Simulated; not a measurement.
Single-point calculation, with input and output: Zn3CdS4

System: Zn3CdS4 (P-43m, 8 atoms in the cell).
Method: DFT, PBE, plane waves, PAW, no spin polarisation.

The structure derives from a Materials Project entry. The geometry comes from this level: r2SCAN. It belongs to a series of runs on one base structure; here: low cutoff and coarse mesh.

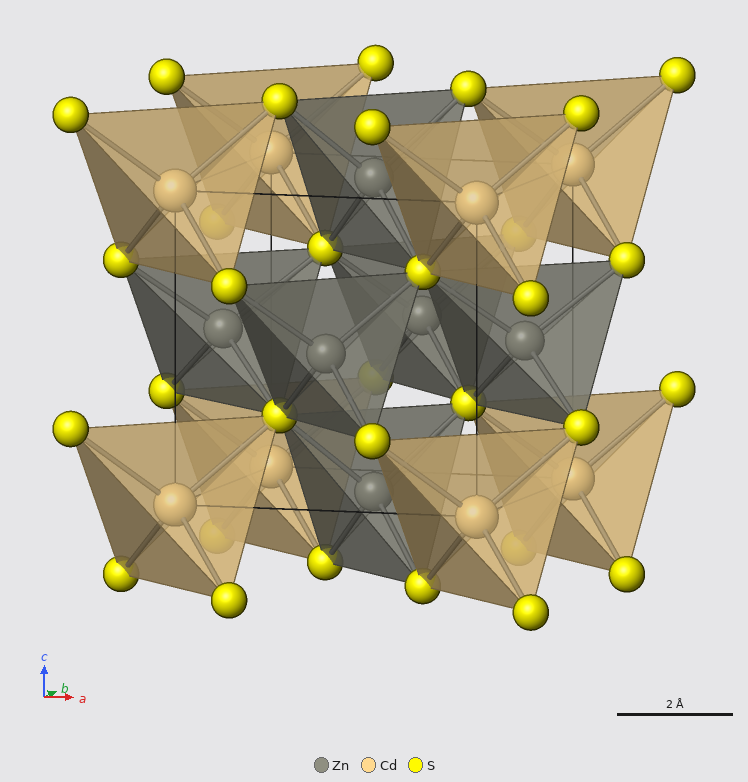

The structure (polyhedral view of the cell of the calculation, seen slightly off an axis; polyhedra are completed across the faces of the cell). An atom can appear more than once, as a periodic image.

### Key numbers

```csv
quantity,value
outcome,converged
space group (tolerance 0.01 Å),P-43m (215)
electrons treated,80
free energy,−21822.4084 eV
Fermi energy,7.056 eV
gap on the k-point mesh,1.83 eV
pressure,2.76 GPa
largest force (length of the vector),0.020 eV/Å
hardware,"2 threads of Arm Neoverse V2, 24 GiB of memory available, shared host"
wall time,1.1 s (CPU time 2.1 s)
peak memory,0.33 GiB
```

### Notes

Warnings of the run: the cutoff is below the recommended one.

### Input file
```yaml
crystal:
  lattice:
    - [5.5109539549, 0.0, 0.0]
    - [0.0, 5.5109539549, 0.0]
    - [0.0, 0.0, 5.5109539549]
  atoms:
    - { symbol: Zn, position: [0.0, 0.5, 0.5] }
    - { symbol: Zn, position: [0.5, 0.0, 0.5] }
    - { symbol: Zn, position: [0.5, 0.5, 0.0] }
    - { symbol: Cd, position: [0.0, 0.0, 0.0] }
    - { symbol: S, position: [0.2625584511, 0.2625584511, 0.2625584511] }
    - { symbol: S, position: [0.7374415489, 0.7374415489, 0.2625584511] }
    - { symbol: S, position: [0.2625584511, 0.7374415489, 0.7374415489] }
    - { symbol: S, position: [0.7374415489, 0.2625584511, 0.7374415489] }
kpoints:
  mp_grid: { grid: [2, 2, 2] }
  band_path:
    path: [[0.0, 0.0, 0.0], [0.0, 0.5, 0.0], [0.5, 0.5, 0.0], [0.5, 0.5, 0.5]]
    npoints: 1
hamiltonian:
  xc: pbe
scf:
  occupations: { method: fermi_dirac, width: 0.02 }
  n_extra_bands: 6
output:
  forces: true
  stress: true
  eigenvalues: true
basis:
  ecutwfc: 260
```

Launch command:
```bash
dft run input.yaml --threads 2 --pin off --max-ram 3686MiB --backend cpu --events-out ev --progress --plain --runs-dir out
```

### Log
```
Warning: basis.ecutwfc = 260 eV is below the records' recommended 420 eV, and the density's cutoff is lower with it unless basis.ecutrho_ratio is high enough to keep the records' density cutoff: compare with a run at a higher cutoff
scf.n_extra_bands = 6 over 40 filled bands (N_el = 80.0): the run solves 46 bands
Engine: dft, aarch64-unknown-linux-gnu
Pseudopotentials: kind: paw
Pseudopotential: Zn, paw, valence charge 12, recommended cutoff 420 eV (normal), Zn.paw
Pseudopotential: Cd, paw, valence charge 20, recommended cutoff 420 eV (normal), Cd.paw
Pseudopotential: S, paw, valence charge 6, recommended cutoff 420 eV (normal), S.paw
Functional definition: PBE
  parameter kappa = 0.804
  parameter beta = 0.06672455060314922
  exchange = pbe_x(kappa = kappa, mu = beta*pi^2/3)
  correlation = pbe_c(beta = beta)
Crystal: 8 atoms, lattice volume = 167.371 Å³
Basis set: ecut = 260 eV, 1575 PW (Γ), exchange–correlation on 60×60×60 points (8 copies of the dense FFT grid, shifted against one another)
Bands: 46, of which v1, the nominal top of the filled ones, is band 40 counted from 1 (39 counted from 0)
Symmetry: 24 space group operations
Space group: P-43m (ITA 215), of the structure as read, at distance tolerance 5.5e-5 Å
k-points: 4 of 8
Non-local potential: Zn, projectors of the file, l = 0: 2, l = 1: 2, l = 2: 3, l = 3: 1
Non-local potential: Cd, projectors of the file, l = 0: 3, l = 1: 2, l = 2: 2, l = 3: 1
Non-local potential: S, projectors of the file, l = 0: 2, l = 1: 2, l = 2: 2
PAW form: soft (Blöchl's): semilocal exchange-correlation on the pseudo side does not see the compensation charge
PAW one-centre angular grid: Zn, 590 points (default); XC on 64 Gauss nodes
PAW one-centre angular grid: Cd, 590 points (default); XC on 64 Gauss nodes
PAW one-centre angular grid: S, 110 points (default); XC on 64 Gauss nodes
Initial density: superposition of atomic densities (neutral atoms: chi_scale 0, normalization atom), corrected by the library's trained network
Initial wavefunctions: pseudopotential atomic-orbital guess
Functional: x = pbe(κ = 0.804, μ = 0.2195149727645171), c = pbe(β = 0.06672455060314922)
SCF iter   1: F=—  HF=-21822.665903 eV  |F-HF|=—  |Δ(HF+E_count)|=         —  Δρ=1.22e-2  dr2=9.75e-2  ethr=1.77e-3  ⟨swp⟩=8.8  Hψ=715  notcnv=0
preconditioner: auto → Resta (q_TF=auto, 2.412 Å⁻¹)  ε∞=6.5  [insulator: Δε(μ)=1.751 eV  Ē_g=10.364 eV  σ=0.020 eV  W_gap=1.00  n_scr=32 (ndim 8)  ℏωp=24.4 eV  f_vac=0.054  D(μ)=0.00/eV (n_scr^D=0)  ε∞_Penn≈6.5]
SCF iter   2: F=—  HF=-21822.424114 eV  |F-HF|=—  |Δ(HF+E_count)|=   2.42e-1  Δρ=1.27e-2  dr2=1.50e-1  ethr=1.22e-4  ⟨swp⟩=2.0  Hψ=393  notcnv=0  defer=7
SCF iter   3: F=—  HF=-21822.418239 eV  |F-HF|=—  |Δ(HF+E_count)|=   5.88e-3  Δρ=4.71e-3  dr2=2.37e-2  ethr=1.22e-4  ⟨swp⟩=2.0  Hψ=302  notcnv=0  defer=7
SCF iter   4: F=—  HF=-21822.408261 eV  |F-HF|=—  |Δ(HF+E_count)|=   9.98e-3  Δρ=5.90e-4  dr2=4.87e-4  ethr=2.97e-5  ⟨swp⟩=2.2  Hψ=250  notcnv=0  defer=7
SCF iter   5: F=—  HF=-21822.408404 eV  |F-HF|=—  |Δ(HF+E_count)|=   1.44e-4  Δρ=2.82e-4  dr2=6.18e-5  ethr=6.09e-7  ⟨swp⟩=2.0  Hψ=338  notcnv=0  defer=7
SCF iter   6: F=—  HF=-21822.408435 eV  |F-HF|=—  |Δ(HF+E_count)|=   3.01e-5  Δρ=4.06e-5  dr2=5.19e-6  ethr=7.72e-8  ⟨swp⟩=2.0  Hψ=279  notcnv=0  defer=7
SCF iter   7: F=—  HF=-21822.408439 eV  |F-HF|=—  |Δ(HF+E_count)|=   4.87e-6  Δρ=1.55e-5  dr2=4.82e-7  ethr=6.49e-9  ⟨swp⟩=2.0  Hψ=321  notcnv=0  defer=7
SCF iter   8: F=-21822.408440 eV  HF=-21822.408440 eV  |F-HF|=3.12e-8  |Δ(HF+E_count)|=   8.67e-7  Δρ=3.01e-6  dr2=1.43e-8  ethr=1.25e-10  ⟨swp⟩=8.8  Hψ=786  notcnv=0
SCF 1 converged in 8 iterations: F = -21822.408440 eV  dr2 = 1.43e-8
  greatest PAW one-centre occupation: 1.002 electrons in one spin orbital (limit 2), on the Cd atom at site 3 (counted from 0), in its partial waves of l = 1
```

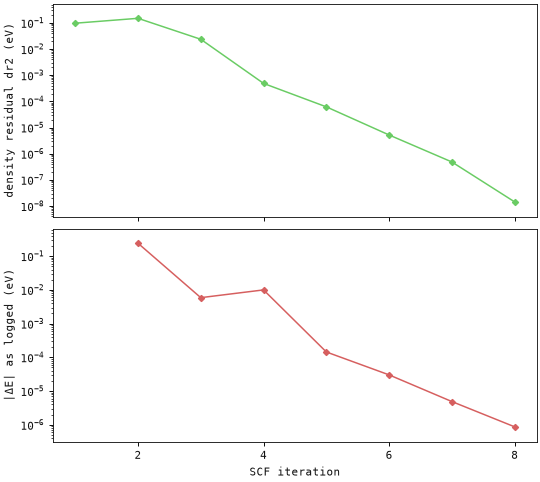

Convergence of the self-consistent field: density residual dr2 and size of the energy change against the SCF iteration. The residual falls almost steadily, with no more than small rises.

```
NSCF: frozen V_eff on 4 k-points
SCF converged after 8 iterations
Free energy (F): -21822.408440 eV
Harris-Foulkes:  -21822.408440 eV  (|F-HF|=3.12e-8)
Internal energy: -21822.408440 eV  (E = F + TS)
E sigma→0 (E₀):  -21822.408440 eV
Fermi energy:    7.056048 eV
--- Per-component energies (eV) ---
  E_band       = -511.216627
  E_kinetic    = 1337.990548
  E_local      = -10205.329226  (includes V_loc(G=0)·N_el)
  E_nonlocal   = 2019.897329
  E_hartree    = 4444.220080
  E_xc         = -977.784598
  E_vxc        = -728.716727  (∫ρ·V_xc dr)
  E_paw        = -12001.081444  (= ΣΔE_a)
  E_vpaw       = -1823.407009  (= ΣTr[D̂ρ^β])
  E_aug_tail   = -0.098290  (compensation charges beyond the density's cutoff)
  E_ewald      = -6440.222839
  E_smearing   = -0.000000  (= −TS)
  E_closure    = -0.000000  (closes the sum)
  Σ components = -21822.408440   (vs F -21822.408440, Δ=0.00e0)
--- Forces (eV/Å), atoms counted from 1 ---
  atom   1  Zn     0.00000000    -0.00000000    -0.00000000
  atom   2  Zn     0.00000000    -0.00000000     0.00000000
  atom   3  Zn     0.00000000     0.00000000     0.00000000
  atom   4  Cd     0.00000000    -0.00000000     0.00000000
  atom   5  S     -0.01165224    -0.01165224    -0.01165224
  atom   6  S      0.01165224     0.01165224    -0.01165224
  atom   7  S     -0.01165224     0.01165224     0.01165224
  atom   8  S      0.01165224    -0.01165224     0.01165224
  max |Σ_I F_I| component: 8.67e-18 eV/Å
--- Stress (GPa, compression-positive) ---
        2.764807      -0.000000      -0.000000
       -0.000000       2.764807      -0.000000
       -0.000000       0.000000       2.764807
  P = ⅓ Tr σ = 2.7648 GPa (27.648 kbar)
--- Band table (eV) ---
  k-point 0: bands = ["-95.6773", "-56.6474", "-56.6474", "-56.6474", "-6.7437", "-5.6794", "-5.6794", "-5.6794", "-1.4255", "-1.4255", "-1.4255", "-1.3970", "-1.3970", "-0.5203", "-0.5158", "-0.5158", "-0.5158", "-0.3688", "-0.3688", "-0.3672", "-0.3672", "-0.3672", "-0.1772", "-0.1772", "-0.1572", "0.0084", "0.0084", "0.0084", "1.4861", "1.4861", "2.0496", "3.9893", "3.9893", "3.9893", "4.0812", "4.0812", "4.0812", "6.1324", "6.1324", "6.1324", "7.9577", "9.6536", "9.6536", "9.6536", "10.0347", "10.5080"]
  k-point 1: bands = ["-95.6799", "-56.6544", "-56.6527", "-56.6527", "-6.3480", "-6.1492", "-5.6814", "-5.6814", "-1.5524", "-1.4275", "-1.4275", "-1.3917", "-1.3780", "-0.5357", "-0.5222", "-0.5222", "-0.5091", "-0.4463", "-0.4463", "-0.4017", "-0.3459", "-0.2735", "-0.2628", "-0.2414", "-0.2405", "-0.1948", "0.1115", "0.1115", "1.4908", "2.0037", "3.3148", "3.5218", "3.5218", "3.5873", "3.6225", "3.7500", "4.8385", "4.8385", "5.1612", "5.1612", "10.3154", "10.3174", "10.8201", "10.8998", "11.7713", "11.7713"]
  k-point 2: bands = ["-95.6789", "-56.6516", "-56.6508", "-56.6508", "-6.0669", "-5.9779", "-5.9779", "-5.8338", "-1.4632", "-1.4632", "-1.4535", "-1.3740", "-1.3305", "-0.5302", "-0.5302", "-0.4761", "-0.4748", "-0.4430", "-0.3754", "-0.3483", "-0.3483", "-0.2363", "-0.2363", "-0.2301", "-0.2052", "-0.1816", "-0.1816", "-0.1306", "2.1697", "2.1697", "2.2793", "2.3506", "3.5854", "3.8514", "3.8514", "3.8515", "4.9538", "5.3481", "5.4324", "5.4324", "10.7128", "10.7128", "10.7258", "11.2998", "12.2357", "12.7054"]
  k-point 3: bands = ["-95.6776", "-56.6482", "-56.6482", "-56.6482", "-5.9604", "-5.9604", "-5.9604", "-5.8940", "-1.4066", "-1.4066", "-1.4066", "-1.3411", "-1.3411", "-0.5371", "-0.5371", "-0.5371", "-0.4299", "-0.4299", "-0.2304", "-0.2304", "-0.2304", "-0.2093", "-0.2093", "-0.2093", "-0.0686", "-0.0686", "-0.0686", "-0.0414", "1.0665", "1.0665", "1.0665", "1.3629", "5.0580", "5.0580", "5.2809", "5.2809", "5.2809", "5.5366", "5.5366", "5.5366", "9.3442", "9.3442", "9.3442", "9.4724", "12.8788", "12.8788"]
```

### File bands.tsv
```
# k_distance	band_0	band_1	band_2	band_3	band_4	band_5	band_6	band_7	band_8	band_9	band_10	band_11	band_12	band_13	band_14	band_15	band_16	band_17	band_18	band_19	band_20	band_21	band_22	band_23	band_24	band_25	band_26	band_27	band_28	band_29	band_30	band_31	band_32	band_33	band_34	band_35	band_36	band_37	band_38	band_39	band_40	band_41	band_42	band_43	band_44	band_45
# fermi_ev = 7.056048
# lock_threshold_ev = 1e-6
# [0, 0, 0] at k_distance = 0.000000
# [0, 0.5, 0] at k_distance = 0.570063
# [0.5, 0.5, 0] at k_distance = 1.140127
# [0.5, 0.5, 0.5] at k_distance = 1.710190
# levels_relative_to = fermi_ev
# free_energy_ev = -21822.408440
# largest_residual_norms_ev = 3.670e-4 2.943e-4 3.124e-4 3.354e-4 2.898e-4 2.827e-4 3.026e-4 3.260e-4 1.967e-4 2.085e-4 2.282e-4 1.637e-4 1.764e-4 3.420e-4 3.608e-4 3.982e-4 4.329e-4 3.569e-4 3.479e-4 4.438e-4 3.362e-4 3.803e-4 3.416e-4 3.581e-4 3.425e-4 3.775e-4 4.260e-4 4.305e-4 3.706e-4 4.285e-4 7.829e-4 1.222e-3 1.265e-3 1.384e-3 1.136e-3 1.218e-3 1.373e-3 1.169e-3 1.151e-3 1.322e-3 6.801e-4 8.289e-4 9.899e-4 4.287e-4 7.353e-4 1.250e-3
0.000000	-102.733310	-63.703445	-63.703445	-63.703445	-13.799779	-12.735474	-12.735474	-12.735474	-8.481536	-8.481536	-8.481536	-8.453033	-8.453033	-7.576333	-7.571865	-7.571865	-7.571865	-7.424813	-7.424813	-7.423202	-7.423202	-7.423202	-7.233243	-7.233243	-7.213220	-7.047656	-7.047656	-7.047656	-5.569968	-5.569968	-5.006415	-3.066731	-3.066731	-3.066731	-2.974891	-2.974891	-2.974891	-0.923646	-0.923646	-0.923646	0.901674	2.597543	2.597543	2.597543	2.978617	3.451968
0.570063	-102.735933	-63.710425	-63.708766	-63.708766	-13.404030	-13.205214	-12.737412	-12.737412	-8.608468	-8.483528	-8.483528	-8.447731	-8.434038	-7.591707	-7.578210	-7.578210	-7.565144	-7.502329	-7.502329	-7.457761	-7.401917	-7.329597	-7.318843	-7.297446	-7.296504	-7.250869	-6.944523	-6.944523	-5.565289	-5.052345	-3.741239	-3.534296	-3.534296	-3.468699	-3.433516	-3.306012	-2.217554	-2.217554	-1.894863	-1.894863	3.259379	3.261327	3.764057	3.843781	4.715281	4.715281
1.140127	-102.734905	-63.707643	-63.706815	-63.706815	-13.122958	-13.033900	-13.033900	-12.889844	-8.519276	-8.519276	-8.509502	-8.430006	-8.386572	-7.586233	-7.586233	-7.532144	-7.530854	-7.499057	-7.431399	-7.404329	-7.404329	-7.292325	-7.292325	-7.286132	-7.261258	-7.237677	-7.237677	-7.186600	-4.886368	-4.886368	-4.776703	-4.705417	-3.470671	-3.204611	-3.204611	-3.204558	-2.102259	-1.707977	-1.623673	-1.623673	3.656730	3.656730	3.669779	4.243742	5.179620	5.649381
1.710190	-102.733608	-63.704217	-63.704217	-63.704217	-13.016446	-13.016446	-13.016446	-12.950075	-8.462676	-8.462676	-8.462676	-8.397125	-8.397125	-7.593174	-7.593174	-7.593174	-7.485966	-7.485966	-7.286449	-7.286449	-7.286449	-7.265356	-7.265356	-7.265356	-7.124611	-7.124611	-7.124611	-7.097471	-5.989518	-5.989518	-5.989518	-5.693104	-1.998015	-1.998015	-1.775188	-1.775188	-1.775188	-1.519454	-1.519454	-1.519454	2.288201	2.288201	2.288201	2.416358	5.822784	5.822784
```

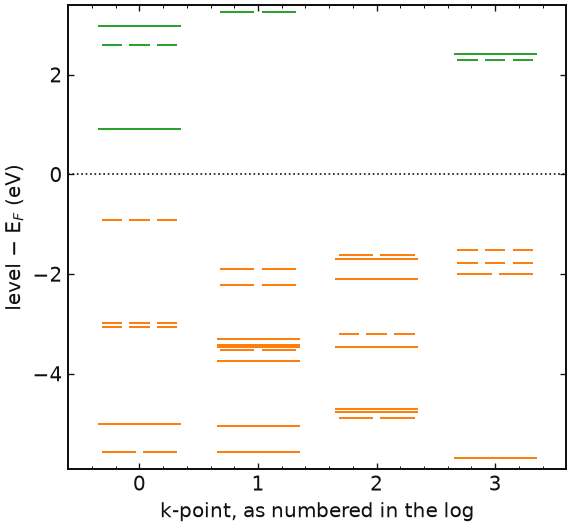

Kohn–Sham levels near the Fermi level (dotted) at the few k-points that the log prints; levels within 0.02 eV of each other stand side by side. Among these points the highest filled and lowest empty levels are 1.83 eV apart, which is the gap on the mesh.
